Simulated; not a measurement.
# Charge state +1 of S_Se in CdSe (F-43m)

How does the lattice of CdSe (F-43m) respond to S_Se at charge +1, and which states lie at the filling edge? The model is a cell of 54 host atoms with 1 Se taken out and 1 S put in.

Program: an electronic-structure code. Level of theory: plane-wave PAW DFT, r2SCAN; relaxation and single points of a defect supercell at fixed charge in a uniform background. Results are calculated unless marked as measured.

### Step 1. Starting point

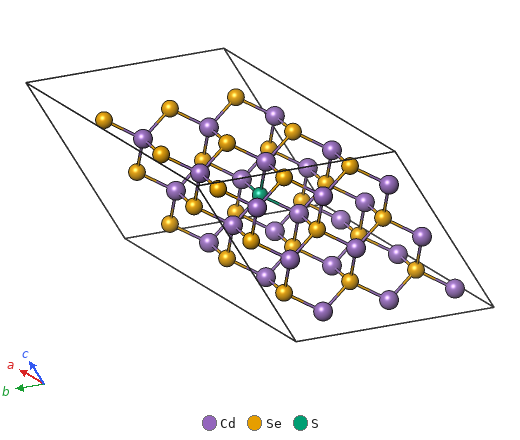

The cell as given, from a free direction (cadmium purple, selenium orange, sulfur teal).

The cell holds 54 atoms: 27 Cd, 26 Se and 1 S. Its edges and angles: a = 13.013 Å, b = 13.013 Å, c = 13.013 Å, α = 60.0°, β = 60.0°, γ = 60.0°. It derives from CdSe (space group F-43m). Nearest the centre at fractional (0.417, 0.417, 0.417): S28 at 0.00 Å, Cd27 at 2.66 Å, Cd45 at 2.66 Å, Cd33 at 2.66 Å, Cd29 at 2.66 Å, Se26 at 4.34 Å, Se24 at 4.34 Å, Se22 at 4.34 Å. The cell carries charge +1.

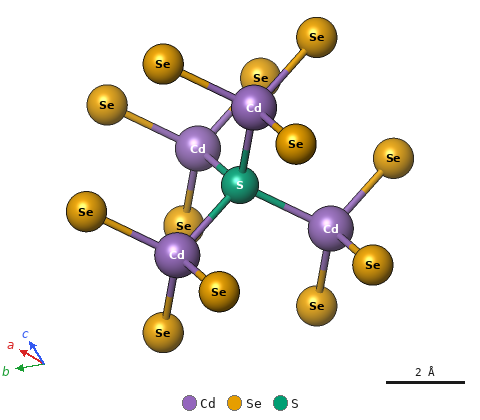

The atoms within 5 Å of the centre.

The host's dielectric constants go in as inputs: 8.43 for the electrons alone, 12.20 with the ions, computed on the host (DFPT, PBEsol, on the r2SCAN cell), and a cell off the functional's own equilibrium shifts the ionic part.

The cell's shortest repeat is 13.0 Å.

The total moment is held at 1 μB.

### Step 2. Relaxation, r2SCAN

Each atom starts 0.05 Å or so off its site in a random direction: a symmetric start keeps its symmetry, and would miss off-centre moves and Jahn–Teller distortions. Forces are taken at one point at (¼, ¼, ¼). The cell holds 1 electron fewer than the neutral one, with a uniform background that keeps it neutral on the whole. The electron count is odd, so at least one spin is unpaired; this run locks the moment at 1 μB.

Input file qp1_M1.relax/input.yaml:

```yaml
crystal:
  lattice:
    - [0.0, 9.20141056, 9.20141056]
    - [9.20141056, 0.0, 9.20141056]
    - [9.20141056, 9.20141056, 0.0]
  atoms:
    - { symbol: Cd, position: [0.0, 0.0, 0.0] }
    - { symbol: Se, position: [0.08333333, 0.08333333, 0.08333333] }
    - { symbol: Cd, position: [0.0, 0.0, 0.33333333] }
    - { symbol: Se, position: [0.08333333, 0.08333333, 0.41666667] }
    - { symbol: Cd, position: [0.0, 0.0, 0.66666667] }
    - { symbol: Se, position: [0.08333333, 0.08333333, 0.75] }
    - { symbol: Cd, position: [0.0, 0.33333333, 0.0] }
    - { symbol: Se, position: [0.08333333, 0.41666667, 0.08333333] }
    - { symbol: Cd, position: [0.0, 0.33333333, 0.33333333] }
    - { symbol: Se, position: [0.08333333, 0.41666667, 0.41666667] }
    - { symbol: Cd, position: [0.0, 0.33333333, 0.66666667] }
    - { symbol: Se, position: [0.08333333, 0.41666667, 0.75] }
    - { symbol: Cd, position: [0.0, 0.66666667, 0.0] }
    - { symbol: Se, position: [0.08333333, 0.75, 0.08333333] }
    - { symbol: Cd, position: [0.0, 0.66666667, 0.33333333] }
    - { symbol: Se, position: [0.08333333, 0.75, 0.41666667] }
    - { symbol: Cd, position: [0.0, 0.66666667, 0.66666667] }
    - { symbol: Se, position: [0.08333333, 0.75, 0.75] }
    - { symbol: Cd, position: [0.33333333, 0.0, 0.0] }
    - { symbol: Se, position: [0.41666667, 0.08333333, 0.08333333] }
    - { symbol: Cd, position: [0.33333333, 0.0, 0.33333333] }
    - { symbol: Se, position: [0.41666667, 0.08333333, 0.41666667] }
    - { symbol: Cd, position: [0.33333333, 0.0, 0.66666667] }
    - { symbol: Se, position: [0.41666667, 0.08333333, 0.75] }
    - { symbol: Cd, position: [0.33333333, 0.33333333, 0.0] }
    - { symbol: Se, position: [0.41666667, 0.41666667, 0.08333333] }
    - { symbol: Cd, position: [0.33333333, 0.33333333, 0.33333333] }
    - { symbol: S, position: [0.41666667, 0.41666667, 0.41666667] }
    - { symbol: Cd, position: [0.33333333, 0.33333333, 0.66666667] }
    - { symbol: Se, position: [0.41666667, 0.41666667, 0.75] }
    - { symbol: Cd, position: [0.33333333, 0.66666667, 0.0] }
    - { symbol: Se, position: [0.41666667, 0.75, 0.08333333] }
    - { symbol: Cd, position: [0.33333333, 0.66666667, 0.33333333] }
    - { symbol: Se, position: [0.41666667, 0.75, 0.41666667] }
    - { symbol: Cd, position: [0.33333333, 0.66666667, 0.66666667] }
    - { symbol: Se, position: [0.41666667, 0.75, 0.75] }
    - { symbol: Cd, position: [0.66666667, 0.0, 0.0] }
    - { symbol: Se, position: [0.75, 0.08333333, 0.08333333] }
    - { symbol: Cd, position: [0.66666667, 0.0, 0.33333333] }
    - { symbol: Se, position: [0.75, 0.08333333, 0.41666667] }
    - { symbol: Cd, position: [0.66666667, 0.0, 0.66666667] }
    - { symbol: Se, position: [0.75, 0.08333333, 0.75] }
    - { symbol: Cd, position: [0.66666667, 0.33333333, 0.0] }
    - { symbol: Se, position: [0.75, 0.41666667, 0.08333333] }
    - { symbol: Cd, position: [0.66666667, 0.33333333, 0.33333333] }
    - { symbol: Se, position: [0.75, 0.41666667, 0.41666667] }
    - { symbol: Cd, position: [0.66666667, 0.33333333, 0.66666667] }
    - { symbol: Se, position: [0.75, 0.41666667, 0.75] }
    - { symbol: Cd, position: [0.66666667, 0.66666667, 0.0] }
    - { symbol: Se, position: [0.75, 0.75, 0.08333333] }
    - { symbol: Cd, position: [0.66666667, 0.66666667, 0.33333333] }
    - { symbol: Se, position: [0.75, 0.75, 0.41666667] }
    - { symbol: Cd, position: [0.66666667, 0.66666667, 0.66666667] }
    - { symbol: Se, position: [0.75, 0.75, 0.75] }
  host:
    repeats: [3, 3, 3]
    atoms:
      - { symbol: Cd, position: [0.0, 0.0, 0.0] }
      - { symbol: Se, position: [0.25, 0.25, 0.25] }
total_charge: 1
basis:
  ecutwfc: 500
  xc_grid: 2
hamiltonian:
  xc: r2scan
  pseudopotentials: { kind: paw, paw: { folder: soft_1 } }
kpoints:
  mp_grid: { grid: [1, 1, 1], shift: [0.25, 0.25, 0.25] }
magnetization:
  spin_polarized: true
  initial_magnetization: 1
  spin_locking: { lock_magnetization: hard }
scf:
  occupations: { method: fixed }
  max_iter: 100
output:
  forces: true
  charged_corrections:
    epsilon: 8.43
    static_epsilon: 12.2
    defect_position: [0.416667, 0.416667, 0.416667]
relax:
  f_tol: 0.02
  max_steps: 80
  random_displacement: { amplitude: 0.05, seed: 5054 }
checkpoint:
  write: "../qp1_M1.relax.run"
  compress: false
  write_wavefunctions: true
  write_every: 100000
```

On the command line:

```console
> dft run input.yaml --threads 32 --pin off --max-ram 56524MiB --backend cuda --events-out ev --progress --plain --runs-dir out --max-vram 78GiB
```

The log of the run:

```text
Warning: This run holds its total moment fixed (magnetization.spin_locking.lock_magnetization: hard) and mixes its density by anderson or broyden (scf.mixing.algorithm, typed or taken by auto). Slabs  [...]
Engine: dft, aarch64-unknown-linux-gnu
[...]
Pseudopotential: Cd, paw, valence charge 20, recommended cutoff 500 eV (meta_gga), soft_1/Cd.paw
Pseudopotential: Se, paw, valence charge 16, recommended cutoff 500 eV (meta_gga), soft_1/Se.paw
Pseudopotential: S, paw, valence charge 6, recommended cutoff 500 eV (meta_gga), soft_1/S.paw
Functional definition: r2SCAN
[...]
Crystal: 54 atoms, lattice volume = 1558.092 Å³
Basis set: ecut = 500 eV, 39597 PW (Γ), exchange–correlation on 192×192×192 points (8 copies of the dense FFT grid, shifted against one another)
Bands: 578, of which v1, the nominal top of the filled ones, is band 481 counted from 1 (480 counted from 0)
[...]
k-points: 1
[...]
Functional: x = r2scan, c = r2scan; τ floored in thin density (d = 2e-4 eV/Å³)
SCF iter   1: F=—  HF=-366636.505164 eV  |F-HF|=—  |Δ(HF+E_count)|=         —  Δρ=2.64e-2 (↑2.63e-2 ↓2.64e-2)  dr2=4.00e1  dr2_τ=2.22e-2  dr2_m=3.03e-2  M=1.000 μB ∫|m|=1.026 μB  β_m=1.20  ethr=3.10e- [...]
[...]
spin=Collinear: Resta preconditioning applied to the charge; magnetization (m = ρ↑ − ρ↓) channel mixes plain (no charge-response kernel on spin).
SCF iter   2: F=—  HF=-366628.033530 eV  |F-HF|=—  |Δ(HF+E_count)|=    8.47e0  Δρ=1.57e-2 (↑1.57e-2 ↓1.57e-2)  dr2=1.36e1  dr2_τ=1.41e-1  dr2_m=8.03e-4  M=1.000 μB ∫|m|=1.205 μB  β_m=1.20  ethr=3.10e- [...]
[...]
SCF 1 converged in 19 iterations: F = -366625.114519 eV  dr2 = 1.44e-7
[...]
relax step   1: F+E_penalty+E_count = -366625.11451862 eV  Δ(F+E_penalty+E_count) = +0.000e0 eV  max|allowed force component| = 6.861e-1 eV/Å  Δτ_max = 0.0000 Å  (19 SCF iters, dr2 threshold 1.00e-5 e [...]
[...]
SCF 3 converged in 35 iterations: F = -366625.711661 eV  dr2 = 9.70e-8
[...]
relax step   3: F+E_penalty+E_count = -366625.71166069 eV  Δ(F+E_penalty+E_count) = -2.083e-1 eV  max|allowed force component| = 3.237e-2 eV/Å  Δτ_max = 0.0791 Å  (35 SCF iters, dr2 threshold 9.97e-6  [...]
[...]
Error: did not converge after 100 iterations: dr2 = 6.69e-6 (threshold 1.00e-7), under the density mixer `broyden`, which `scf.mixing.algorithm: auto` chose by the deck's other keys (type `scf.mixing. [...]
[...]
```

Run time: 28 s. Hardware: 1 × NVIDIA GB200 with 32 threads of Arm Neoverse V2, shared host; peak memory 2.4 GiB.

No converged result was reached; the numbers in the log don't describe the system.

The program's message: “Error: did not converge after 100 iterations: dr2 = 6.69e-6 (threshold 1.00e-7), under the density mixer `broyden`, which `scf.mixing.algorithm: auto` chose by the deck's other keys (type `scf.mixing. …”

### Step 3. Relaxation

Random displacements of about 0.05 Å break the site symmetry at the start, so that the relaxation can reach a distorted minimum if there is one. Forces are taken at one point at (¼, ¼, ¼). The cell holds 1 electron fewer than the neutral one, with a uniform background that keeps it neutral on the whole. The electron count is odd, so at least one spin is unpaired; this run locks the moment at 1 μB.

The mend: a small smearing, so that levels that cross can share an electron.

qp1_M1.relax_smeared/input.yaml, as its differences from qp1_M1.relax/input.yaml of step 2:

```diff
@@ -79,3 +79,3 @@
 scf:
-  occupations: { method: fixed }
+  occupations: { method: fermi_dirac, width: 0.01 }
   max_iter: 100
@@ -92,3 +92,3 @@
 checkpoint:
-  write: "../qp1_M1.relax.run"
+  write: "../qp1_M1.relax_smeared.run"
   compress: false
```

The log of the run:

```text
[...]
Crystal: 54 atoms, lattice volume = 1558.092 Å³
Basis set: ecut = 500 eV, 39597 PW (Γ), exchange–correlation on 192×192×192 points (8 copies of the dense FFT grid, shifted against one another)
Bands: 578, of which v1, the nominal top of the filled ones, is band 481 counted from 1 (480 counted from 0)
[...]
SCF 1 converged in 16 iterations: F = -366625.119629 eV  dr2 = 7.68e-7
[...]
relax step   1: F+E_penalty+E_count = -366625.11962908 eV  Δ(F+E_penalty+E_count) = +0.000e0 eV  max|allowed force component| = 6.901e-1 eV/Å  Δτ_max = 0.0000 Å  (16 SCF iters, dr2 threshold 1.00e-5 e [...]
[...]
SCF 2 converged in 13 iterations: F = -366625.510291 eV  dr2 = 3.26e-7
[...]
SCF 3 converged in 9 iterations: F = -366625.721361 eV  dr2 = 1.74e-6
[...]
relax step   4: F+E_penalty+E_count = -366625.72292531 eV  Δ(F+E_penalty+E_count) = -1.564e-3 eV  max|allowed force component| = 1.198e-2 eV/Å  Δτ_max = 0.0095 Å  (9 SCF iters, accepted)
[...]
SCF 5 converged in 2 iterations: F = -366625.722925 eV  dr2 = 4.86e-8
[...]
SCF converged after 2 iterations
[...]
--- Relaxed structure (4 steps of the walk, 4 accepted, 0 SCFs on fresh bases) ---
[...]
```

Wall time 14 s (1 × NVIDIA GB200 with 32 threads); peak memory 4.4 GiB.

The steps of the relaxation:

```tsv
step	energy less that of the first step (eV)	largest force component (eV/Å)
1	0.0000	0.6901
2	-0.3907	0.4011
3	-0.6017	0.0381
4	-0.6033	0.0120
```

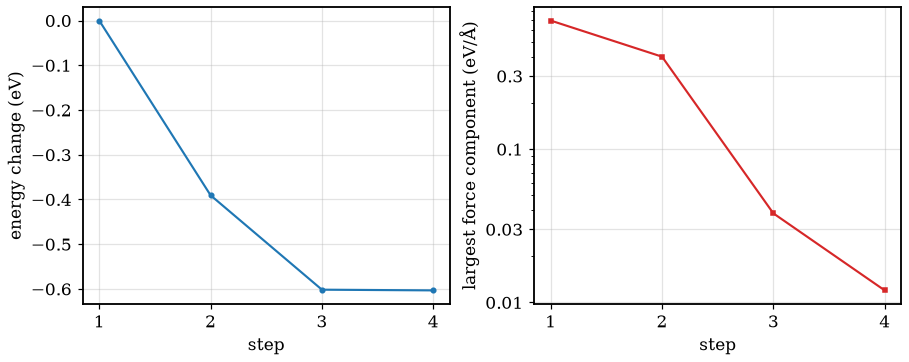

Energy and largest force along the relaxation.

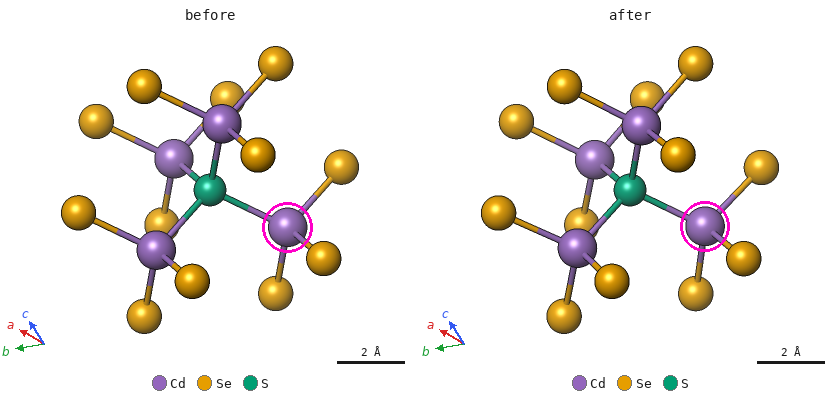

Before and after: the atoms that start within 5 Å of the centre. Cd27, which moves most, is ringed if it is among them.

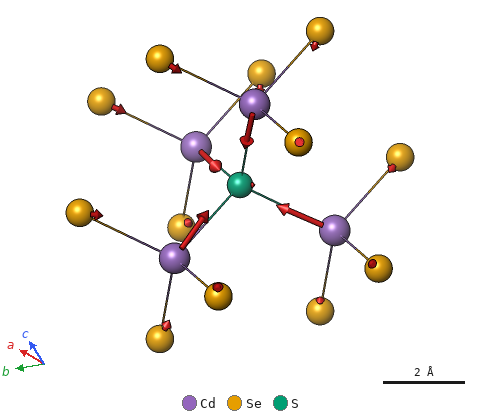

Displacements in the relaxation from the typed sites near the centre, exaggerated, the mean shift taken out; the longest in the cell stands for 0.09 Å.

The atoms that moved most (Å, from the sites as typed, ahead of the random displacement, the mean shift of all atoms taken out):

```tsv
atom	dx	dy	dz	length
Cd27	0.050	0.051	0.056	0.091
Cd33	-0.048	0.059	-0.048	0.090
Cd45	0.049	-0.051	-0.047	0.085
Cd29	-0.045	-0.047	0.049	0.081
Se46	-0.014	-0.017	-0.019	0.029
Se30	-0.013	-0.018	-0.014	0.026
Se34	-0.016	-0.007	-0.016	0.024
Se32	0.006	0.013	-0.016	0.022
```

The largest force component ends at 0.0120 eV/Å, within the tolerance of 0.02 eV/Å. The energy fell by 0.60 eV, counted from the randomly displaced start.

Neighbours of S28 at the end:

```tsv
atom	distance (Å)
Cd27	2.559
Cd33	2.572
Cd45	2.574
Cd29	2.575
Se22	4.317
Se24	4.317
Se16	4.318
Se10	4.318
Se46	4.318
Se30	4.319
Se40	4.319
Se32	4.321
Se12	4.321
Se26	4.321
Se34	4.322
Se44	4.323
```

### Step 4. Single point

Defect states can disperse in a cell of this size, so the energy is taken again at a 2×2×2 shifted mesh, on the relaxed structure. This run also reports how far each state near the gap is spread, and the spin density at the nuclei.

The sampling is now a 2×2×2 shifted mesh.

Input file qp1_M1.point/input.yaml:

```yaml
crystal:
  checkpoint: "../qp1_M1.relax_smeared.run"
  host: checkpoint
total_charge: 1
basis:
  ecutwfc: 500
  xc_grid: 2
hamiltonian:
  xc: r2scan
  pseudopotentials: { kind: paw, paw: { folder: soft_1 } }
kpoints:
  mp_grid: { grid: [2, 2, 2], shift: [0.5, 0.5, 0.5] }
magnetization:
  spin_polarized: true
  initial_magnetization: 1
  spin_locking: { lock_magnetization: hard }
scf:
  occupations: { method: fermi_dirac, width: 0.01 }
  max_iter: 100
output:
  forces: true
  eigenvalues: true
  charged_corrections:
    epsilon: 8.43
    static_epsilon: 12.2
    defect_position: [0.416667, 0.416667, 0.416667]
  eigenstates: { localisation: true }
  populations: true
  efg: {}
checkpoint:
  read: "../qp1_M1.relax_smeared.run"
  write: "../qp1_M1.point.run"
  compress: false
  write_wavefunctions: false
  write_every: 100000
```

The log of the run:

```text
[...]
crystal.checkpoint: the structure is that of <dir>, a `relax` run, at its step 4: its result, under r2scan at a charge of 1 e; 54 atoms read, 0 with a starting moment; crystal.structure_sha256 for thi [...]
Cd: output.efg is read without spin–orbit coupling, which moves field gradients at and beside such atoms by some per cent and up to a factor of two; PAW files take it under magnetization.noncollinear  [...]
[...]
Crystal: 54 atoms, lattice volume = 1558.092 Å³
Basis set: ecut = 500 eV, 39597 PW (Γ), exchange–correlation on 192×192×192 points (8 copies of the dense FFT grid, shifted against one another)
Bands: 578, of which v1, the nominal top of the filled ones, is band 481 counted from 1 (480 counted from 0)
[...]
k-points: 4 of 8 (time reversal used)
[...]
SCF 1 converged in 10 iterations: F = -366627.771197 eV  dr2 = 4.32e-8
[...]
SCF converged after 10 iterations
[...]
--- Löwdin populations: 54 sites ---
[...]
spilling = 0.004898 (of n_electrons = 961.000000)
[...]
```

Wall time 18 s (1 × NVIDIA GB200 with 32 threads); peak memory 5.3 GiB; 4.2 min of CPU time.

Under r2SCAN at a 2×2×2 shifted mesh the largest force component on this structure is 0.04 eV/Å.

States next to the filling edge at the first k-point, on the run's own zero (eigenstates.tsv). The participation number counts the atoms that a state is spread over, of 54; bands count from 0.

```tsv
spin	band	energy (eV)	occupation	participation	largest share on	share
down	473	5.945	1.00	39.4	Se2	0.04
down	474	6.014	1.00	32.8	Se4	0.06
down	475	6.014	1.00	32.8	Se8	0.05
down	476	6.031	1.00	34.0	Se32	0.04
down	477	6.192	1.00	38.2	Se16	0.04
down	478	6.193	1.00	38.2	Se2	0.04
down	479	6.521	0.00	37.4	Se6	0.03
down	480	6.521	0.00	37.4	Se18	0.03
down	481	8.153	0.00	53.3	Cd33	0.02
down	482	9.287	0.00	52.3	Cd45	0.03
down	483	9.446	0.00	51.4	Cd5	0.03
up	475	5.971	1.00	32.8	Se8	0.05
up	476	5.987	1.00	34.0	Se44	0.05
up	477	6.148	1.00	38.2	Se16	0.04
up	478	6.149	1.00	38.2	Se2	0.04
up	479	6.474	1.00	37.5	Se6	0.03
up	480	6.475	1.00	37.5	Se18	0.03
up	481	8.148	0.00	53.3	Cd33	0.02
up	482	9.286	0.00	52.3	Cd45	0.03
up	483	9.447	0.00	51.4	Cd5	0.03
up	484	9.655	0.00	36.3	Cd27	0.09
up	485	9.687	0.00	45.3	Cd31	0.04
```

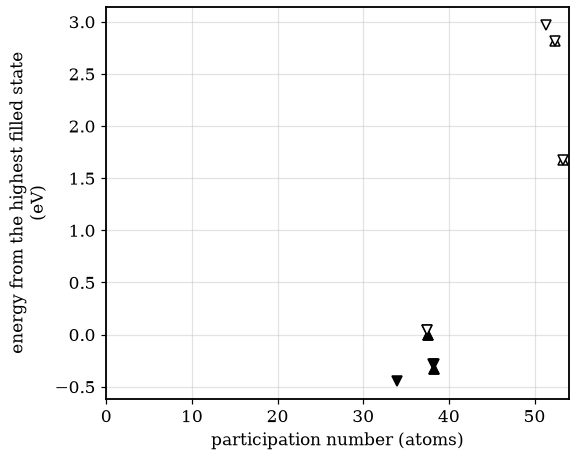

States next to the filling edge at the first k-point: energy against spread. Filled marks are occupied, open marks empty; triangles up and down are the spins.

The atoms' spheres hold 0.75 of the 1 μB, none over 0.03 μB.

Contact couplings A = (2/3) μ0 ge μB gN μN ρs / (2S h), for each element's most abundant magnetic isotope:

```tsv
atom	isotope	distance from the centre (Å)	contact spin density (e/Å³)	A (MHz)
Cd1	111Cd	7.97	-0.326	46.0
Cd13	111Cd	7.96	-0.322	45.4
Cd5	111Cd	7.97	-0.322	45.4
Cd37	111Cd	7.97	-0.321	45.3
Cd53	111Cd	7.96	-0.307	43.3
Cd35	111Cd	5.09	-0.304	42.9
Cd47	111Cd	5.08	-0.304	42.9
Cd51	111Cd	5.09	-0.304	42.9
Cd17	111Cd	5.08	-0.299	42.1
Cd49	111Cd	5.09	-0.298	42.1
```

From the caveats of place-levels on the r2SCAN run of this state at a 2×2×2 shifted mesh, each cut to its opening words:

- charge +1 (1 μB): it parts from the run at its places by a charge that spreads by about 4.1 Å along one vector (1.8 Å or more is wide), by its potential at epsilon 8.43, taken [...]
- charge +1 (1 μB): a band-filling correction moves a carrier to the host's band edge, which changes its energy by -0.203 eV
- charge +1 (1 μB): its moments are held at its close (magnetization.spin_locking), by a field of 0.048 eV a Bohr magneton, and its energy and levels are of the state that this [...]
- charge +1 (1 μB): flagged: stability check not made

### Step 5. Summary of results

```
charge                                                                 : +1
total moment                                                           : 1.00 μB, locked in the input
energy gained in the first finished relaxation of this state as set up : 0.60 eV, from the randomly displaced start
largest displacement from the ideal sites                              : 0.09 Å
neighbours of S28                                                      : Cd 2.56, Cd 2.57, Cd 2.57, Cd 2.57, Se 4.32, Se 4.32, Se 4.32, Se 4.32, Se 4.32, Se 4.32, Se 4.32, Se 4.32, Se 4.32, Se 4.32 Å
move of S28 off its site                                               : 0.01 Å
states at the filling edge                                             : filled in part
```

What this shows: At charge +1 the cell relaxes by 0.60 eV from its start (a figure that depends in part on that start) in its first finished relaxation; after the last one (r2SCAN) atoms stand up to 0.09 Å from the ideal sites. place-levels (r2SCAN) holds charge +1 at 1 μB, and puts (+1/0) at 0.00 eV (with band filling) above the valence top, with a gap of 1.03 eV. The energy fell by 0.603 eV from the randomly displaced start; against the sites as typed, Cd27 ends farthest off, by 0.09 Å, once the mean shift is taken out. Against a neutral run at the same places, place-levels reads the difference in charge as wide (4.05 Å where it is widest against the cell, wide from 1.84 Å); the carrier so read can be that of either run. Under r2SCAN at a 2×2×2 shifted mesh, some levels at the filling edge are filled in part, under a smearing of 0.01 eV. Under r2SCAN at a 2×2×2 shifted mesh, the place-levels run that reads this state adds a band-filling term of -0.20 eV, which it does where it finds carriers beyond a band edge of the host. Under r2SCAN the spin or a carrier reads as spread out; as far as it is, those hyperfine couplings shrink as the cell grows and aren't those of a centre alone. Fixed occupations did not converge here, and a width of 0.01 eV did. What this leaves open: r2SCAN makes the gap too small and tends to spread out bound carriers; spin–orbit coupling, which can matter with heavy atoms, is left out.

[Logs are printed without paths, hosts, clocks, repeated set-up lines and the standing remarks that a program may print on its own settings, such as how far it seeks lower states.]

[Hosts, paths, dates, database ids (printed as entryN), source tags and the programs' standing remarks are cut or masked in the printed files.]

[A defect's name tells the site on which it was built; relaxed atoms can leave that site.]

[For some hosts the program warned that the k-mesh of the response run may be too coarse for force constants and the static dielectric constant; such warnings are not shown here.]
